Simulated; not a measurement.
**Geometry relaxation, with input and output: Se**

System: Se (Im-3m, 1 atom in the cell).
Method: DFT PBEsol, scalar-relativistic, plane waves, PAW, no spin polarisation.

The structure derives from a Materials Project entry. Figures and captions count atoms from 1; the log counts them from 0 in places.

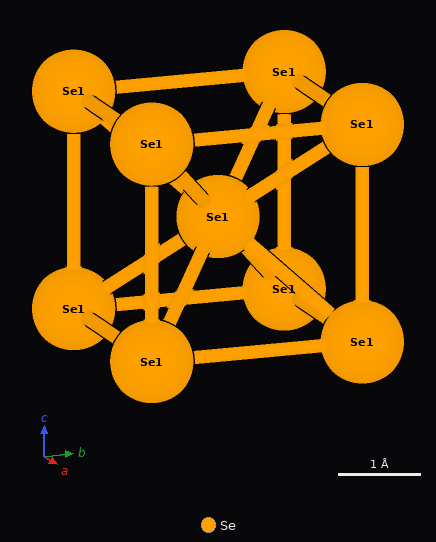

*The structure as given in the input (ball-and-stick view of the cell 2 times as large as that of the calculation, set on its symmetry axes, seen slightly off an axis; atoms are numbered from 1 in the order of the input).*

Near neighbours in the crystal (not all of them lie inside the picture): Se has 14 Se at 2.40 to 2.77 Å.

**Summary**

- outcome: converged
- space group (tolerance 0.01 Å): Im-3m (229)
- electrons treated: 16
- free energy: −5420.8281 eV
- Fermi energy: 26.599 eV
- gap on the k-point mesh: none (metallic)
- pressure: 184.99 GPa
- final volume: 10.68 Å³
- largest force (length of the vector) at the end: under 0.001 eV/Å
- final cell: a = 2.403 Å, b = 2.403 Å, c = 2.403 Å, α = 109.47°, β = 109.47°, γ = 109.47°
- hardware: 1 thread of Arm Neoverse V1, 24 GiB of memory available, shared host
- wall time: 14 s
- peak memory: 0.34 GiB

**Remarks**

The cell was relaxed to the target pressure of the input; what is minimised is then the enthalpy E + pV.

**The input**
```yaml
crystal:
  lattice:
    - [-1.3851748178, 1.3851748178, 1.3851748178]
    - [1.3851748178, -1.3851748178, 1.3851748178]
    - [1.3851748178, 1.3851748178, -1.3851748178]
  atoms:
    - { symbol: Se, position: [0.0, 0.0, 0.0] }
basis:
  ecutwfc: 420
kpoints:
  mp_grid: { grid: [22, 22, 22] }
hamiltonian:
  xc: pbesol
scf:
  occupations: { method: fermi_dirac, width: 0.1 }
output:
  forces: true
  stress: true
  eigenvalues: true
relax:
  adjacent_minimum: "off"
  f_tol: 0.002
  max_steps: 60
  cell: { stress_tol: 0.0925, p_target: 185.0 }
```

Launch command:
```bash
dft run input.yaml --threads 1 --pin off --max-ram 2560MiB --backend cpu --events-out ev --progress --plain --runs-dir out
```

**Output**
```
Engine: dft, aarch64-unknown-linux-gnu
Pseudopotentials: kind: paw
Pseudopotential: Se, paw, valence charge 16, recommended cutoff 420 eV (normal), Se.paw
Functional definition: PBEsol
  exchange = pbesol_x
  correlation = pbesol_c
Crystal: 1 atoms, lattice volume = 10.631 Å³
Basis set: ecut = 420 eV, 201 PW (Γ), exchange–correlation on 36×36×36 points (8 copies of the dense FFT grid, shifted against one another)
Bands: 12, of which v1, the nominal top of the filled ones, is band 8 counted from 1 (7 counted from 0)
Symmetry: 48 space group operations
Space group: Im-3m (ITA 229), of the structure as read, at distance tolerance 2.2e-5 Å
k-points: 328 of 10648
Non-local potential: Se, projectors of the file, l = 0: 2, l = 1: 2, l = 2: 3, l = 3: 1
PAW form: soft (Blöchl's): semilocal exchange-correlation on the pseudo side does not see the compensation charge
PAW frozen core: Se, regenerated for the run's functional, and the local potential with it (the file was generated under x = pbe(κ = 0.804, μ = 0.2195149727645171), c = pbe(β = 0.06672455060314922))
PAW one-centre angular grid: Se, 590 points (default); XC on 64 Gauss nodes
Initial density: superposition of atomic densities (neutral atoms: chi_scale 0, normalization atom), corrected by the library's trained network
Initial wavefunctions: pseudopotential atomic-orbital guess
Functional: x = pbesol(κ = 0.804, μ = 0.12345679012345678), c = pbesol(β = 0.046)
SCF iter   1: F=—  HF=-5420.773453 eV  |F-HF|=—  |Δ(HF+E_count)|=         —  Δρ=1.38e-2  dr2=5.30e-3  ethr=1.77e-3  ⟨swp⟩=5.8  Hψ=23895  notcnv=0
preconditioner: auto → none  [metal: Δε(μ)=0.088 eV  Ē_g=20.668 eV  σ=0.100 eV  W_gap=0.21  n_scr=0 (ndim 8)  ℏωp=27.9 eV  f_vac=0.000  D(μ)=0.32/eV (n_scr^D=0)]
SCF iter   2: F=—  HF=-5420.771089 eV  |F-HF|=—  |Δ(HF+E_count)|=   2.36e-3  Δρ=6.66e-3  dr2=1.23e-3  ethr=3.31e-5  ⟨swp⟩=2.0  Hψ=7745  notcnv=0  defer=29
SCF iter   3: F=—  HF=-5420.770391 eV  |F-HF|=—  |Δ(HF+E_count)|=   6.98e-4  Δρ=2.87e-4  dr2=4.80e-6  ethr=7.70e-6  ⟨swp⟩=2.9  Hψ=6424  notcnv=0  defer=29
SCF iter   4: F=—  HF=-5420.770378 eV  |F-HF|=—  |Δ(HF+E_count)|=   1.37e-5  Δρ=1.39e-4  dr2=6.32e-7  ethr=3.00e-8  ⟨swp⟩=2.1  Hψ=6660  notcnv=0  defer=29
SCF iter   5: F=—  HF=-5420.770378 eV  |F-HF|=—  |Δ(HF+E_count)|=   7.63e-9  Δρ=3.27e-5  dr2=8.30e-8  ethr=3.95e-9  ⟨swp⟩=2.3  Hψ=6705  notcnv=0  defer=29
SCF iter   6: F=-5420.770377 eV  HF=-5420.770377 eV  |F-HF|=6.24e-8  |Δ(HF+E_count)|=   2.52e-7  Δρ=1.13e-5  dr2=1.00e-8  ethr=5.19e-10  ⟨swp⟩=6.0  Hψ=19416  notcnv=0
SCF 1 converged in 6 iterations: F = -5420.770377 eV  dr2 = 1.00e-8
  greatest PAW one-centre occupation: 1.000 electrons in one spin orbital (limit 2), on the Se atom at site 0 (counted from 0), in its partial waves of l = 2
relax step   1: F+E_penalty+E_count = -5420.77037743 eV  Δ(F+E_penalty+E_count) = +0.000e0 eV  max|allowed force component| = 0.000e0 eV/Å  Δτ_max = 0.0000 Å  P = +188.302 GPa  Ω = 10.631 Å³  (6 SCF iters, dr2 threshold 1.00e-7 eV, accepted)
Crystal: 1 atoms, lattice volume = 10.712 Å³
Initial density: handed on by an earlier stage of this run
Initial wavefunctions: those handed on with the density
iter 1 solved again at ethr=4.04e-8 eV; its pass at ethr=3.10e-3 eV (dr2=6.46e-6 eV) is discarded
SCF iter   1: F=—  HF=-5420.864293 eV  |F-HF|=—  |Δ(HF+E_count)|=         —  Δρ=3.44e-4  dr2=6.24e-6  ethr=4.04e-8  ⟨swp⟩=2.8  Hψ=30583  notcnv=0
preconditioner: auto → none  [metal: Δε(μ)=0.032 eV  Ē_g=20.557 eV  σ=0.100 eV  W_gap=0.08  n_scr=0 (ndim 8)  ℏωp=27.8 eV  f_vac=0.000  D(μ)=0.31/eV (n_scr^D=0)]
SCF iter   2: F=—  HF=-5420.864292 eV  |F-HF|=—  |Δ(HF+E_count)|=   7.37e-7  Δρ=1.68e-4  dr2=1.31e-6  ethr=3.90e-8  ⟨swp⟩=2.0  Hψ=6562  notcnv=0
SCF iter   3: F=—  HF=-5420.864294 eV  |F-HF|=—  |Δ(HF+E_count)|=   1.98e-6  Δρ=5.14e-5  dr2=1.26e-7  ethr=8.21e-9  ⟨swp⟩=2.5  Hψ=5965  notcnv=0
SCF iter   4: F=-5420.864294 eV  HF=-5420.864294 eV  |F-HF|=7.73e-10  |Δ(HF+E_count)|=   3.37e-7  Δρ=4.43e-6  dr2=5.90e-10  ethr=6.25e-10  ⟨swp⟩=5.8  Hψ=19364  notcnv=0
SCF 2 converged in 4 iterations: F = -5420.864294 eV  dr2 = 5.90e-10
relax step   2: F+E_penalty+E_count = -5420.86429411 eV  Δ(F+E_penalty+E_count) = -9.392e-2 eV  max|allowed force component| = 0.000e0 eV/Å  Δτ_max = 0.0000 Å  P = +182.914 GPa  Ω = 10.712 Å³  energy of the carried Pulay correction = -3.513e-5 eV  (4 SCF iters, dr2 threshold 1.00e-7 eV, accepted)
Crystal: 1 atoms, lattice volume = 10.681 Å³
iter 1 solved again at ethr=6.15e-9 eV; its pass at ethr=3.10e-3 eV (dr2=9.85e-7 eV) is discarded
SCF iter   1: F=—  HF=-5420.828090 eV  |F-HF|=—  |Δ(HF+E_count)|=         —  Δρ=1.37e-4  dr2=9.58e-7  ethr=6.15e-9  ⟨swp⟩=2.9  Hψ=30005  notcnv=0
preconditioner: auto → none  [metal: Δε(μ)=0.018 eV  Ē_g=20.593 eV  σ=0.100 eV  W_gap=0.05  n_scr=0 (ndim 8)  ℏωp=27.8 eV  f_vac=0.000  D(μ)=0.31/eV (n_scr^D=0)]
SCF iter   2: F=—  HF=-5420.828090 eV  |F-HF|=—  |Δ(HF+E_count)|=   8.30e-8  Δρ=6.68e-5  dr2=2.06e-7  ethr=5.99e-9  ⟨swp⟩=2.0  Hψ=6554  notcnv=0
SCF iter   3: F=-5420.828090 eV  HF=-5420.828090 eV  |F-HF|=4.09e-8  |Δ(HF+E_count)|=   2.83e-7  Δρ=1.91e-5  dr2=1.75e-8  ethr=6.25e-10  ⟨swp⟩=5.6  Hψ=19163  notcnv=0
SCF 3 converged in 3 iterations: F = -5420.828090 eV  dr2 = 1.75e-8
relax step   3: F+E_penalty+E_count = -5420.82809042 eV  Δ(F+E_penalty+E_count) = +3.620e-2 eV  max|allowed force component| = 0.000e0 eV/Å  Δτ_max = 0.0000 Å  P = +184.994 GPa  Ω = 10.681 Å³  energy of the carried Pulay correction = -2.150e-5 eV  (3 SCF iters, dr2 threshold 1.00e-7 eV, accepted)
Initial wavefunctions: pseudopotential atomic-orbital guess (no wavefunctions were taken with the density)
iter 1 solved again at ethr=1.30e-8 eV; its pass at ethr=3.10e-3 eV (dr2=2.08e-6 eV) is discarded
SCF iter   1: F=—  HF=-5420.828111 eV  |F-HF|=—  |Δ(HF+E_count)|=         —  Δρ=1.89e-5  dr2=1.70e-8  ethr=1.30e-8  ⟨swp⟩=3.5  Hψ=35556  notcnv=0
preconditioner: auto → none  [metal: Δε(μ)=0.018 eV  Ē_g=20.593 eV  σ=0.100 eV  W_gap=0.04  n_scr=0 (ndim 8)  ℏωp=27.8 eV  f_vac=0.000  D(μ)=0.31/eV (n_scr^D=0)]
SCF iter   2: F=—  HF=-5420.828111 eV  |F-HF|=—  |Δ(HF+E_count)|=   6.03e-9  Δρ=9.15e-6  dr2=4.08e-9  ethr=1.07e-10  ⟨swp⟩=2.2  Hψ=5858  notcnv=0
SCF iter   3: F=—  HF=-5420.828111 eV  |F-HF|=—  |Δ(HF+E_count)|=   1.39e-8  Δρ=5.73e-7  dr2=9.16e-12  ethr=1.00e-12  ⟨swp⟩=4.3  Hψ=18508  notcnv=0
SCF iter   4: F=-5420.828111 eV  HF=-5420.828111 eV  |F-HF|=4.55e-12  |Δ(HF+E_count)|=  2.18e-11  Δρ=2.47e-7  dr2=2.53e-12  ethr=1.00e-12  ⟨swp⟩=4.7  Hψ=13949  notcnv=0
SCF 4 converged in 4 iterations: F = -5420.828111 eV  dr2 = 2.53e-12
relax step   4: F+E_penalty+E_count = -5420.82811124 eV  Δ(F+E_penalty+E_count) = -2.082e-5 eV  max|allowed force component| = 0.000e0 eV/Å  Δτ_max = 0.0000 Å  P = +184.991 GPa  Ω = 10.681 Å³  stress off target by 8.54e-3 GPa  SCF on the basis re-selected at this cell (its energy is not comparable with the rows above)  (4 SCF iters)
```

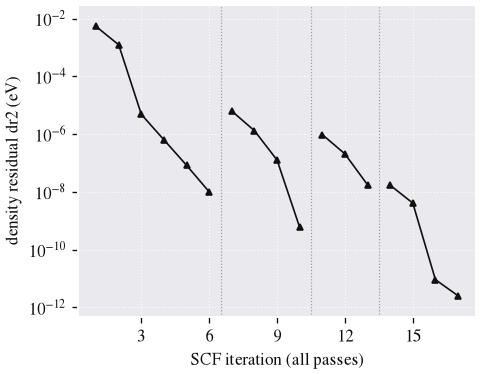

*Convergence of the self-consistent field: density residual dr2 against the SCF iteration. The dotted lines part the SCF passes of the relaxation: geometry steps, rejected trials and re-solves on a re-selected basis.*

The passes take 6, 4, 3 and 4 iterations.

```
basis re-selected at this cell: Δ(F+E_penalty+E_count) = -2.082e-5 eV, ΔP = -0.003 GPa vs the last step (what re-selecting the basis moved, of the pressure what is left beyond the Pulay correction that the steps carried, after the strain that the cell walked since its last selection, with what the two solves' SCF thresholds leave and, on support functions, any second-order correction that the steps lacked; it is no measure of the basis error at this ecutwfc). This SCF's stress stands 8.54e-3 GPa from its target on what of the cell is left free (relax.cell.stress_tol is 9.25e-2 GPa) and its largest allowed force component is 0.00e0 eV/Å (relax.f_tol is 2.00e-3 eV/Å): within both
SCF converged after 4 iterations
Free energy (F): -5420.828111 eV
Harris-Foulkes:  -5420.828111 eV  (|F-HF|=4.55e-12)
Internal energy: -5420.817123 eV  (E = F + TS)
E sigma→0 (E₀):  -5420.822617 eV
Entropy (-TS):   -0.010989 eV (-10.989 meV/atom)
Fermi energy:    26.598692 eV
--- Per-component energies (eV) ---
  E_band       = -132.221725
  E_kinetic    = 135.365831
  E_local      = -1354.062056  (includes V_loc(G=0)·N_el)
  E_nonlocal   = -590.109981
  E_hartree    = 783.595101
  E_xc         = -110.854507
  E_vxc        = -107.869336  (∫ρ·V_xc dr)
  E_paw        = -1868.274396  (= ΣΔE_a)
  E_vpaw       = 217.264233  (= ΣTr[D̂ρ^β])
  E_aug_tail   = -0.000551  (compensation charges beyond the density's cutoff)
  E_ewald      = -2417.485014
  E_core_change = 1.008450  (= ΣΔE_core)
  E_smearing   = -0.010989  (= −TS)
  E_closure    = 0.000000  (closes the sum)
  Σ components = -5420.828111   (vs F -5420.828111, Δ=0.00e0)
--- Forces (eV/Å), atoms counted from 1 ---
  atom   1  Se     0.00000000    -0.00000000     0.00000000
  max |Σ_I F_I| component: 2.55e-31 eV/Å
--- Stress (GPa, compression-positive) ---
      184.991458       0.000000       0.000000
        0.000000     184.991458       0.000000
        0.000000       0.000000     184.991458
  P = ⅓ Tr σ = 184.9915 GPa (1849.915 kbar)
--- Band table (eV; the first three rows and the last of 328) ---
  k-point 0: bands = ["-23.3765", "-23.3765", "-23.3765", "-23.2729", "-23.2729", "1.9897", "34.6155", "34.6155", "34.6155", "41.1437", "41.1437", "41.1437"]
  k-point 1: bands = ["-23.3772", "-23.3753", "-23.3730", "-23.2737", "-23.2730", "2.0702", "33.9264", "34.2227", "34.5243", "40.6099", "40.9348", "41.6773"]
  k-point 2: bands = ["-23.3792", "-23.3720", "-23.3628", "-23.2759", "-23.2733", "2.3118", "32.1805", "33.3054", "34.2571", "39.5551", "40.0757", "43.0164"]
  k-point 327: bands = ["-23.3910", "-23.3910", "-23.2183", "-23.2183", "-23.2183", "19.0099", "19.9785", "19.9785", "19.9785", "26.5993", "26.5993", "57.7771"]
--- Relaxed structure (3 steps of the walk, 3 accepted, 1 SCFs on fresh bases) ---
  F+E_penalty+E_count = -5420.82811124 eV   max|allowed force component| = 0.000e0 eV/Å   (the final SCF, on the basis selected at the relaxed cell)
  cell:  # Å, volume = 10.6806 Å³
    - [-1.3873239982999133, 1.3873239982999133, 1.3873239982999133]
    - [1.3873239982999133, -1.3873239982999133, 1.3873239982999133]
    - [1.3873239982999133, 1.3873239982999133, -1.3873239982999133]
  atoms:
    - { symbol: Se, position: [0.0, 0.0, 0.0] }
```

**Trajectory as extended XYZ (Å, eV, eV/Å), 4 frames, from step=1 to step=4**
```
1
Lattice="-1.3852 1.3852 1.3852 1.3852 -1.3852 1.3852 1.3852 1.3852 -1.3852" Properties=species:S:1:pos:R:3:forces:R:3 step=1 energy=-5420.77038 pressure_GPa=188.30
Se    0.0000    0.0000    0.0000    0.0000   0.0000   0.0000
1
Lattice="-1.3887 1.3887 1.3887 1.3887 -1.3887 1.3887 1.3887 1.3887 -1.3887" Properties=species:S:1:pos:R:3:forces:R:3 step=2 energy=-5420.86429 pressure_GPa=182.91
Se    0.0000    0.0000    0.0000    0.0000   0.0000   0.0000
1
Lattice="-1.3873 1.3873 1.3873 1.3873 -1.3873 1.3873 1.3873 1.3873 -1.3873" Properties=species:S:1:pos:R:3:forces:R:3 step=3 energy=-5420.82809 pressure_GPa=184.99
Se    0.0000    0.0000    0.0000    0.0000   0.0000   0.0000
1
Lattice="-1.3873 1.3873 1.3873 1.3873 -1.3873 1.3873 1.3873 1.3873 -1.3873" Properties=species:S:1:pos:R:3:forces:R:3 step=4 energy=-5420.82811 pressure_GPa=184.99
Se    0.0000    0.0000    0.0000    0.0000   0.0000   0.0000
```

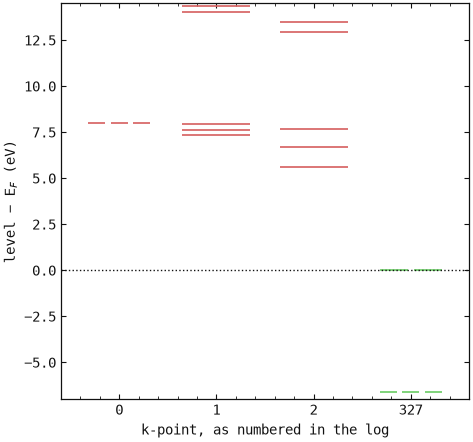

*Kohn–Sham levels near the Fermi level (dotted) at the few k-points that the log prints; levels within 0.02 eV of each other stand side by side.*

The system is metallic on the full mesh.
